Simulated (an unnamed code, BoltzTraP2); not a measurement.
**Band extrema and thermoelectric coefficients of TlBr**

Wanted: the gap, valleys, effective masses and constant-relaxation-time transport of TlBr.

Method: DFT LDA, scalar-relativistic, plane waves, PAW, in the unnamed code.

### Step 1. Set-up

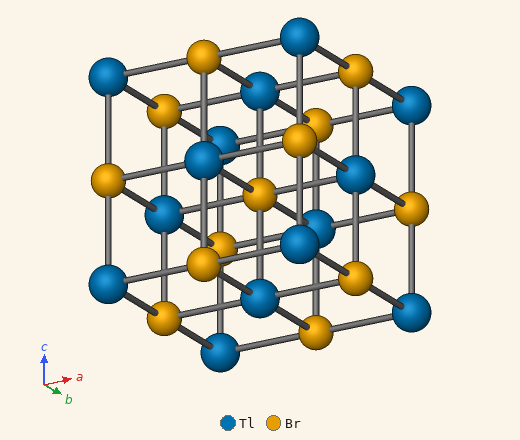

The starting structure, seen from a free direction (thallium blue, bromine orange). This picture shows the conventional cell, with its axes. Some periodic images of atoms are drawn too.

### Step 2. A first look on a coarse mesh

A coarse mesh with broad smearing shows cheaply whether there is a gap and how far the cell is from rest. The later settings follow from it.

input.yaml

```yaml
crystal:
  lattice:
    - [0.0, 3.342042, 3.342042]
    - [3.342042, 0.0, 3.342042]
    - [3.342042, 3.342042, 0.0]
  atoms:
    - { symbol: Tl, position: [0.0, 0.0, 0.0] }
    - { symbol: Br, position: [0.5, 0.5, 0.5] }
kpoints:
  mp_grid: { grid: [6, 6, 6] }
hamiltonian:
  xc: lda
scf:
  occupations: { method: gaussian, width: 0.1 }
output:
  forces: true
  stress: true
  eigenvalues: true
```

Command:

```
$ dft run input.yaml --threads 2 --pin off --max-ram 5120MiB --backend cpu --events-out ev --progress --plain --runs-dir out
```

Numbers of over 12 decimals in the logs are rounded to 6 here.

Log:

```text
Engine: dft, x86_64-unknown-linux-gnu
Pseudopotentials: kind: paw
Pseudopotential: Tl, paw, valence charge 13, recommended cutoff 420 eV (normal), Tl.paw
Pseudopotential: Br, paw, valence charge 7, recommended cutoff 420 eV (normal), Br.paw
Functional definition: SPW92
  exchange = slater_x
  correlation = pw_c
Crystal: 2 atoms, lattice volume = 74.656 Å³
Basis set: ecut = 420 eV, 1459 PW (Γ)
Bands: 14, of which v1, the nominal top of the filled ones, is band 10 counted from 1 (9 counted from 0)
Symmetry: 48 space group operations
Space group: Fm-3m (ITA 225), of the structure as read, at distance tolerance 4.2e-5 Å
k-points: 16 of 216
Non-local potential: Tl, projectors of the file, l = 0: 2, l = 1: 2, l = 2: 2, l = 3: 1
Non-local potential: Br, projectors of the file, l = 0: 2, l = 1: 2, l = 2: 2
PAW form: soft (Blöchl's): semilocal exchange-correlation on the pseudo side does not see the compensation charge
PAW frozen core: Tl, regenerated for the run's functional, and the local potential with it (the file was generated under x = pbe(κ = 0.804, μ = 0.219515), c = pbe(β = 0.066725))
PAW frozen core: Br, regenerated for the run's functional, and the local potential with it (the file was generated under x = pbe(κ = 0.804, μ = 0.219515), c = pbe(β = 0.066725))
PAW one-centre angular grid: Tl, 590 points (default); XC on 64 Gauss nodes
PAW one-centre angular grid: Br, 110 points (default); XC on 64 Gauss nodes
Initial density: superposition of atomic densities (neutral atoms: chi_scale 0, normalization atom), corrected by the library's trained network
Initial wavefunctions: pseudopotential atomic-orbital guess
Functional: x = slater, c = lda
SCF iter   1: F=—  HF=-13841.825102 eV  |F-HF|=—  |Δ(HF+E_count)|=         —  Δρ=4.03e-3  dr2=1.19e-2  ethr=1.77e-3  ⟨swp⟩=6.1  Hψ=1237  notcnv=0
preconditioner: auto → none  [insulator: Δε(μ)=1.905 eV  Ē_g=12.428 eV  σ=0.100 eV  W_gap=1.00  n_scr=14 (ndim 8)  ℏωp=19.2 eV  f_vac=0.061  D(μ)=0.00/eV (n_scr^D=0)  ε∞_Penn≈3.4]
SCF iter   2: F=—  HF=-13841.819305 eV  |F-HF|=—  |Δ(HF+E_count)|=   5.80e-3  Δρ=1.53e-3  dr2=1.15e-3  ethr=5.93e-5  ⟨swp⟩=2.2  Hψ=501  notcnv=0
SCF iter   3: F=—  HF=-13841.818990 eV  |F-HF|=—  |Δ(HF+E_count)|=   3.14e-4  Δρ=3.77e-4  dr2=8.01e-5  ethr=5.73e-6  ⟨swp⟩=1.7  Hψ=277  notcnv=0
SCF iter   4: F=—  HF=-13841.818981 eV  |F-HF|=—  |Δ(HF+E_count)|=   9.56e-6  Δρ=3.89e-5  dr2=1.45e-6  ethr=4.00e-7  ⟨swp⟩=2.2  Hψ=339  notcnv=0
SCF iter   5: F=—  HF=-13841.818981 eV  |F-HF|=—  |Δ(HF+E_count)|=   2.56e-7  Δρ=1.77e-5  dr2=1.65e-7  ethr=7.23e-9  ⟨swp⟩=2.2  Hψ=329  notcnv=0
SCF iter   6: F=-13841.818981 eV  HF=-13841.818981 eV  |F-HF|=9.02e-9  |Δ(HF+E_count)|=   2.33e-8  Δρ=4.33e-6  dr2=1.24e-8  ethr=5.00e-10  ⟨swp⟩=6.3  Hψ=1145  notcnv=0
SCF 1 converged in 6 iterations: F = -13841.818981 eV  dr2 = 1.24e-8
  greatest PAW one-centre occupation: 0.967 electrons in one spin orbital (limit 2), on the Tl atom at site 0 (counted from 0), in its partial waves of l = 2
SCF converged after 6 iterations
Free energy (F): -13841.818981 eV
Harris-Foulkes:  -13841.818981 eV  (|F-HF|=9.02e-9)
Internal energy: -13841.818981 eV  (E = F + TS)
E sigma→0 (E₀):  -13841.818981 eV
Fermi energy:    4.275240 eV
--- Per-component energies (eV) ---
  E_band       = -79.427624
  E_kinetic    = 463.860885
  E_local      = -1379.641035  (includes V_loc(G=0)·N_el)
  E_nonlocal   = 393.699597
  E_hartree    = 486.523482
  E_xc         = -489.348663
  E_vxc        = -246.678335  (∫ρ·V_xc dr)
  E_paw        = -12026.723178  (= ΣΔE_a)
  E_vpaw       = -283.718878  (= ΣTr[D̂ρ^β])
  E_aug_tail   = 0.000034  (compensation charges beyond the density's cutoff)
  E_ewald      = -1290.255053
  E_core_change = 0.064950  (= ΣΔE_core)
  E_smearing   = -0.000000  (= −TS)
  E_closure    = 0.000000  (closes the sum)
  Σ components = -13841.818981   (vs F -13841.818981, Δ=0.00e0)
--- Forces (eV/Å), atoms counted from 1 ---
  atom   1  Tl    -0.00000000     0.00000000    -0.00000000
  atom   2  Br     0.00000000    -0.00000000    -0.00000000
  max |Σ_I F_I| component: 3.58e-30 eV/Å
--- Stress (GPa, compression-positive) ---
       -2.345576      -0.000000       0.000000
        0.000000      -2.345576      -0.000000
        0.000000       0.000000      -2.345576
  P = ⅓ Tr σ = -2.3456 GPa (-23.456 kbar)
--- Band table (eV; the first three rows and the last of 16) ---
  k-point 0: bands = [... 6 lower, -1.0195, 1.7270, 1.7270, 1.7270, 9.3408, 9.3408, 9.3408, 11.3017]
  k-point 1: bands = [... 6 lower, -1.2958, 1.7634, 1.7634, 2.1066, 7.7676, 8.6234, 8.6234, 10.9972]
  k-point 2: bands = [... 6 lower, -1.7311, 1.8436, 1.8436, 2.8400, 6.0392, 7.6813, 7.6813, 11.2736]
  k-point 15: bands = [... 6 lower, -1.0751, 0.5225, 0.9518, 2.1418, 7.5190, 8.2366, 8.2470, 10.8413]
```

It took 0.5 s on 2 threads of Intel Xeon Platinum 8488C (Sapphire Rapids), shared host; peak memory 0.36 GiB.

Numbers from this step:

| Property | Result |
| --- | --- |
| free energy | -13841.8190 eV |
| pressure | -2.346 GPa |
| energy per atom | -6920.9095 eV |
| volume per atom | 37.33 Å³ |
| VBM k | 0, 0, -0.5 |
| CBM k | 0, 0, -0.5 |
| gap on the ground-state mesh | 1.952 eV |
| direct gap on the ground-state mesh | 1.952 eV |

The cell starts stretched (-2.3 GPa), and the mesh shows a gap of 1.95 eV.

### Step 3. Relaxation

Band edges move by tens of meV for each per cent of volume, so cell and ions are relaxed before anything is read from the bands.

input.yaml, the sections that differ from step 2:

```yaml
kpoints:
  mp_grid: { grid: [8, 8, 8] }
scf:
  occupations: { method: gaussian, width: 0.02 }
output:
  forces: true
  stress: true
  eigenvalues: true
  write_density: true
  write_potential: true
  elf: true
  volumetric_format: npy
relax:
  adjacent_minimum: "off"
  f_tol: 0.005
  max_steps: 80
  cell: { stress_tol: 0.05 }
# crystal, hamiltonian: as in step 2
```

Log:

```text
[...]
Crystal: 2 atoms, lattice volume = 74.656 Å³
Basis set: ecut = 420 eV, 1459 PW (Γ)
Bands: 14, of which v1, the nominal top of the filled ones, is band 10 counted from 1 (9 counted from 0)
Symmetry: 48 space group operations
[...]
k-points: 29 of 512
[...]
SCF iter   1: F=—  HF=-13841.825072 eV  |F-HF|=—  |Δ(HF+E_count)|=         —  Δρ=3.99e-3  dr2=1.11e-2  ethr=1.77e-3  ⟨swp⟩=6.8  Hψ=2314  notcnv=0
[...]
SCF iter   6: F=-13841.819086 eV  HF=-13841.819086 eV  |F-HF|=1.54e-8  |Δ(HF+E_count)|=   2.58e-8  Δρ=3.99e-6  dr2=1.93e-8  ethr=5.00e-10  ⟨swp⟩=9.7  Hψ=2971  notcnv=0
SCF 1 converged in 6 iterations: F = -13841.819086 eV  dr2 = 1.93e-8
[...]
relax step   1: F+E_penalty+E_count = -13841.81908644 eV  Δ(F+E_penalty+E_count) = +0.000e0 eV  max|allowed force component| = 7.494e-30 eV/Å  Δτ_max = 0.0000 Å  P = -2.348 GPa  Ω = 74.656 Å³  (6 SCF iters, dr2 threshold 1.00e-7 eV, accepted)
Crystal: 2 atoms, lattice volume = 69.367 Å³
Basis set: ecut = 420 eV, 1363 PW (Γ)
[...]
iter 1 solved again at ethr=4.45e-5 eV; its pass at ethr=3.10e-3 eV (dr2=8.91e-3 eV) is discarded
[...]
SCF iter   5: F=-13841.878488 eV  HF=-13841.878488 eV  |F-HF|=8.40e-9  |Δ(HF+E_count)|=   6.23e-7  Δρ=5.89e-6  dr2=2.64e-8  ethr=1.00e-9  ⟨swp⟩=8.6  Hψ=3391  notcnv=0
SCF 2 converged in 5 iterations: F = -13841.878488 eV  dr2 = 2.64e-8
relax step   2: F+E_penalty+E_count = -13841.87848774 eV  Δ(F+E_penalty+E_count) = -5.940e-2 eV  max|allowed force component| = 5.259e-30 eV/Å  Δτ_max = 0.0000 Å  P = -1.101 GPa  Ω = 69.367 Å³  energy of the carried Pulay correction = +7.729e-4 eV  (5 SCF iters, dr2 threshold 2.00e-7 eV, accepted)
Crystal: 2 atoms, lattice volume = 65.287 Å³
Basis set: ecut = 420 eV, 1243 PW (Γ)
[...]
SCF iter   5: F=-13841.889522 eV  HF=-13841.889522 eV  |F-HF|=4.25e-8  |Δ(HF+E_count)|=   1.02e-6  Δρ=1.32e-5  dr2=1.00e-7  ethr=1.00e-9  ⟨swp⟩=7.6  Hψ=2959  notcnv=0
SCF 3 converged in 5 iterations: F = -13841.889522 eV  dr2 = 1.00e-7
relax step   3: F+E_penalty+E_count = -13841.88952195 eV  Δ(F+E_penalty+E_count) = -1.103e-2 eV  max|allowed force component| = 3.602e-29 eV/Å  Δτ_max = 0.0000 Å  P = +0.376 GPa  Ω = 65.287 Å³  energy of the carried Pulay correction = +1.423e-3 eV  (5 SCF iters, dr2 threshold 2.00e-7 eV, accepted)
[...]
relax step   4: F+E_penalty+E_count = -13841.89039771 eV  Δ(F+E_penalty+E_count) = -8.758e-4 eV  max|allowed force component| = 4.947e-30 eV/Å  Δτ_max = 0.0000 Å  P = -0.035 GPa  Ω = 66.279 Å³  energy of the carried Pulay correction = +1.260e-3 eV  (5 SCF iters, dr2 threshold 2.00e-7 eV, accepted)
[...]
SCF iter   6: F=-13841.889171 eV  HF=-13841.889171 eV  |F-HF|=7.28e-12  |Δ(HF+E_count)|=    0.00e0  Δρ=9.24e-8  dr2=1.44e-12  ethr=1.00e-12  ⟨swp⟩=6.0  Hψ=1800  notcnv=0
SCF 5 converged in 6 iterations: F = -13841.889171 eV  dr2 = 1.44e-12
relax step   5: F+E_penalty+E_count = -13841.88917149 eV  Δ(F+E_penalty+E_count) = +1.226e-3 eV  max|allowed force component| = 4.914e-30 eV/Å  Δτ_max = 0.0000 Å  P = -0.039 GPa  Ω = 66.279 Å³  stress off target by 3.92e-2 GPa  SCF on the basis re-selected at this cell (its energy is not comparable with the rows above)  (6 SCF iters)
basis re-selected at this cell: Δ(F+E_penalty+E_count) = +1.226e-3 eV, ΔP = -0.004 GPa vs the last step (what re-selecting the basis moved, of the pressure what is left beyond the Pulay correction that the steps carried, after the strain that the cell walked since its last selection, with what the two solves' SCF thresholds leave and, on support functions, any second-order correction that the steps lacked; it is no m [...]
SCF converged after 6 iterations
Free energy (F): -13841.889171 eV
[...]
Internal energy: -13841.889171 eV  (E = F + TS)
E sigma→0 (E₀):  -13841.889171 eV
Fermi energy:    5.627076 eV
[...]
--- Stress (GPa, compression-positive) ---
       -0.039159       0.000000       0.000000
        0.000000      -0.039159       0.000000
        0.000000       0.000000      -0.039159
  P = ⅓ Tr σ = -0.0392 GPa (-0.392 kbar)
--- Band table (eV; the first three rows and the last of 29) ---
  k-point 0: bands = [... 6 lower, 0.2565, 2.6792, 2.6792, 2.6792, 11.0645, 11.0645, 11.0645, 12.5913]
  k-point 1: bands = [... 6 lower, -0.0292, 2.7107, 2.7107, 3.0284, 9.8291, 10.4675, 10.4675, 12.4160]
  k-point 2: bands = [... 6 lower, -0.5493, 2.7918, 2.7918, 3.7395, 8.2158, 9.5251, 9.5251, 12.4096]
  k-point 28: bands = [... 6 lower, -0.1403, 1.4703, 1.4703, 3.7736, 8.3766, 9.7090, 9.7090, 13.6426]
--- Relaxed structure (4 steps of the walk, 4 accepted, 1 SCFs on fresh bases) ---
  F+E_penalty+E_count = -13841.88917149 eV   max|allowed force component| = 4.914e-30 eV/Å   (the final SCF, on the basis selected at the relaxed cell)
  cell:  # Å, volume = 66.2792 Å³
    - [0, 3.212051, 3.212051]
    - [3.212051, 0, 3.212051]
    - [3.212051, 3.212051, 0]
  atoms:
    - { symbol: Tl, position: [0, 0, 0] }
    - { symbol: Br, position: [0.5, 0.5, 0.5] }
```

The job ended after 3.6 s (2 threads; peak memory 0.4 GiB; 6.7 s of CPU time).

Relaxation path:

```
step  energy less that of the first step (eV)  largest force component (eV/Å)  pressure (GPa)  volume (Å³)
   1                                   0.0000                          0.0000           -2.35        74.66
   2                                  -0.0594                          0.0000           -1.10        69.37
   3                                  -0.0704                          0.0000            0.38        65.29
   4                                  -0.0713                          0.0000           -0.03        66.28
  5*                                  -0.0701                          0.0000           -0.04        66.28
```

Relaxation steps marked * repeat the geometry before them on a plane-wave basis chosen anew for their cell, so energy and pressure can jump there.

Forces are held to the 48 operations that the run works with; a distortion that breaks them can't arise in this run.

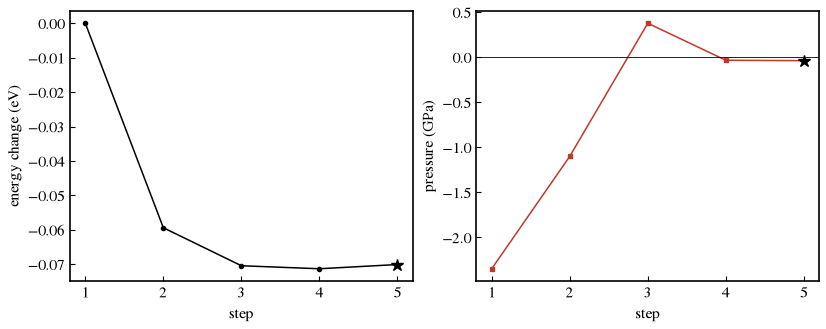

Energy and pressure along the relaxation. Stars mark steps on a basis chosen anew.

```
conventional cell, symmetrised  before  after   change
                         a (Å)   6.684  6.424   -3.9 %
                         b (Å)   6.684  6.424   -3.9 %
                         c (Å)   6.684  6.424   -3.9 %
              volume (Å³/atom)   37.33  33.14  -11.2 %
```

The relaxed structure:

```
Tl Br
1.0
     0.00000    3.21205    3.21205
     3.21205    0.00000    3.21205
     3.21205    3.21205    0.00000
Tl Br
1 1
Direct
  0.00000 0.00000 0.00000
  0.50000 0.50000 0.50000
```

This step gave:

```
free energy                         : -13841.8892 eV
pressure                            : -0.03916 GPa
energy per atom                     : -6920.9446 eV
volume per atom                     : 33.14 Å³
gap on the ground-state mesh        : 1.495 eV
direct gap on the ground-state mesh : 1.495 eV
```

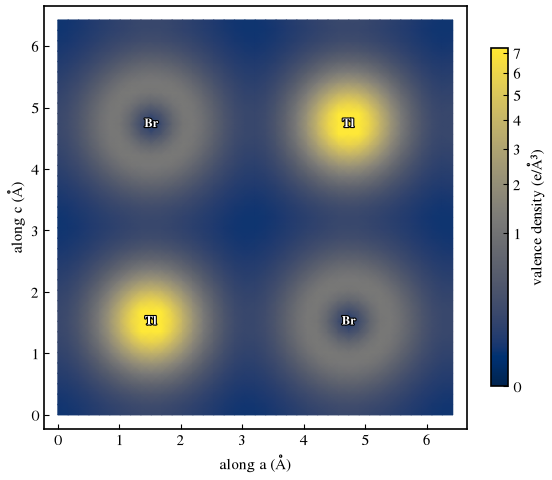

Valence density in the ac plane of the conventional cell at fractional y = 0.000, with atoms of Tl and Br within 0.2 Å of it. It is the smooth field of the valence electrons, not physical close to the nuclei. The map starts off the cell's origin, so that atoms lie inside it. The colour scale is stretched toward low values.

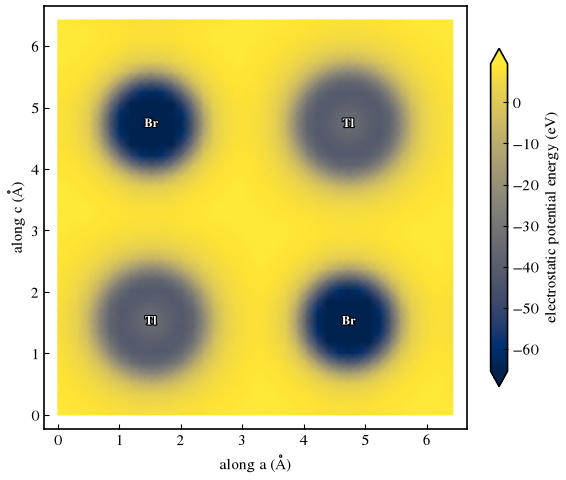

Electrostatic potential energy in the ac plane of the conventional cell at fractional y = 0.000, with atoms of Tl and Br within 0.2 Å of it. With pseudopotentials it is smooth inside the atoms' cores, unlike the true potential. The map starts off the cell's origin, so that atoms lie inside it.

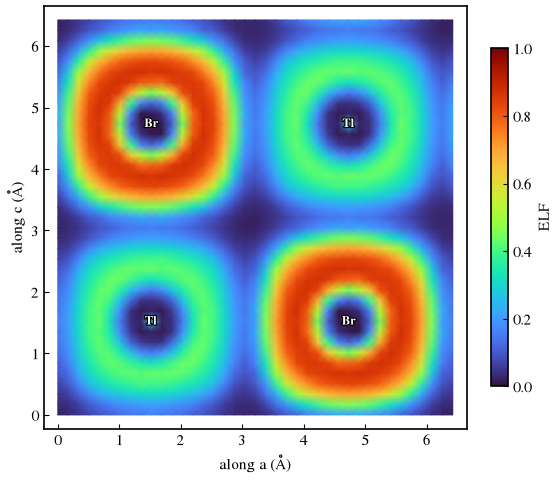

ELF in the ac plane of the conventional cell at fractional y = 0.000, with atoms of Tl and Br within 0.2 Å of it. It is the smooth field of the valence electrons, not physical close to the nuclei. The map starts off the cell's origin, so that atoms lie inside it.

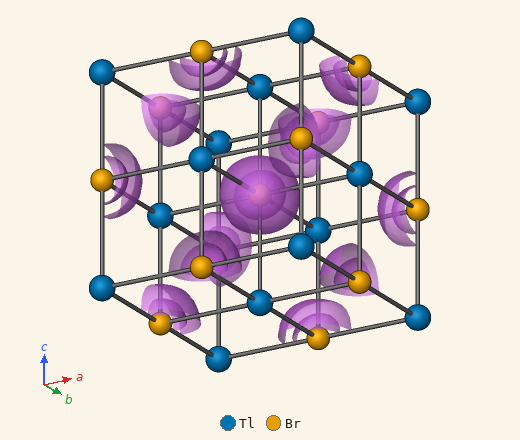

Surface of ELF = 0.8.

The relaxation ends with a pressure of -0.04 GPa.

### Step 4. Relaxation

This relaxation starts from the cell in which the run before ended, with a plane-wave basis chosen for that cell.

input.yaml, the sections that differ from step 3:

```yaml
crystal:
  lattice:
    - [0.0, 3.2120505949, 3.2120505949]
    - [3.2120505949, 0.0, 3.2120505949]
    - [3.2120505949, 3.2120505949, 0.0]
  atoms:
    - { symbol: Tl, position: [0.0, 0.0, 0.0] }
    - { symbol: Br, position: [0.5, 0.5, 0.5] }
output:
  forces: true
  stress: true
  eigenvalues: true
# kpoints, hamiltonian, scf, relax: as in step 3
```

Log:

```text
[...]
Crystal: 2 atoms, lattice volume = 66.279 Å³
Basis set: ecut = 420 eV, 1291 PW (Γ)
Bands: 14, of which v1, the nominal top of the filled ones, is band 10 counted from 1 (9 counted from 0)
Symmetry: 48 space group operations
[...]
k-points: 29 of 512
[...]
k-point 28: bands = [... 6 lower, -0.1403, 1.4703, 1.4703, 3.7736, 8.3766, 9.7090, 9.7090, 13.6426]
--- Relaxed structure (1 steps of the walk, 1 accepted, 1 SCFs on fresh bases) ---
[...]
cell:  # Å, volume = 66.2792 Å³
    - [0.0, 3.2120505949, 3.2120505949]
    - [3.2120505949, 0.0, 3.2120505949]
    - [3.2120505949, 3.2120505949, 0.0]
  atoms:
    - { symbol: Tl, position: [0.0, 0.0, 0.0] }
    - { symbol: Br, position: [0.5, 0.5, 0.5] }
[key lines of the parts left out:]
SCF converged after 4 iterations
Free energy (F): -13841.889171 eV
Fermi energy:    5.627077 eV
P = ⅓ Tr σ = -0.0392 GPa (-0.392 kbar)
```

It took 1.3 s on 2 threads; peak memory 0.4 GiB.

Little changed from the start: no atom moved by 0.005 Å and no cell edge by 0.1 %.

### Step 5. Tight relaxation

The runs that follow take small differences, which need a base closer to rest than an ordinary relaxation gives.

input.yaml, the sections that differ from step 4:

```yaml
scf:
  occupations: { method: fixed }
relax:
  adjacent_minimum: "off"
  f_tol: 0.001
  max_steps: 60
  cell: { stress_tol: 0.01 }
# crystal, kpoints, hamiltonian, output: as in step 4
```

Log:

```text
[...]
Crystal: 2 atoms, lattice volume = 66.279 Å³
Basis set: ecut = 420 eV, 1291 PW (Γ)
Bands: 14, of which v1, the nominal top of the filled ones, is band 10 counted from 1 (9 counted from 0)
Symmetry: 48 space group operations
[...]
k-points: 29 of 512
[...]
k-point 28: bands = [... 6 lower, -0.1299, 1.4780, 1.4780, 3.7873, 8.3906, 9.7247, 9.7247, 13.6589]
--- Relaxed structure (2 steps of the walk, 2 accepted, 1 SCFs on fresh bases) ---
[...]
cell:  # Å, volume = 66.2020 Å³
    - [0, 3.210804, 3.210804]
    - [3.210804, 0, 3.210804]
    - [3.210804, 3.210804, 0]
  atoms:
    - { symbol: Tl, position: [0, 0, 0] }
    - { symbol: Br, position: [0.500000, 0.500000, 0.500000] }
[key lines of the parts left out:]
SCF converged after 5 iterations
Free energy (F): -13841.889181 eV
Fermi energy:    4.896360 eV
P = ⅓ Tr σ = -0.0086 GPa (-0.086 kbar)
```

Elapsed: 1.8 s, on 2 threads; peak memory 0.38 GiB.

Little changed from the start: no atom moved by 0.005 Å and no cell edge by 0.1 %.

Numbers from this step:

| Item | Value |
| --- | --- |
| pressure | -0.008592 GPa |
| volume per atom | 33.10 Å³ |
| gap on the ground-state mesh | 1.490 eV |
| direct gap on the ground-state mesh | 1.490 eV |

(Continued in part 2 of 3.)

[Launcher and loader lines and one remark on files are left out of these logs.]

[Logs are printed without paths, hosts, clocks, repeated set-up lines and the standing remarks that a program may print on its own settings, such as how far it seeks lower states.]

[Hosts, paths, dates, database ids (printed as entryN), source tags and the programs' standing remarks are cut or masked in the printed files.]
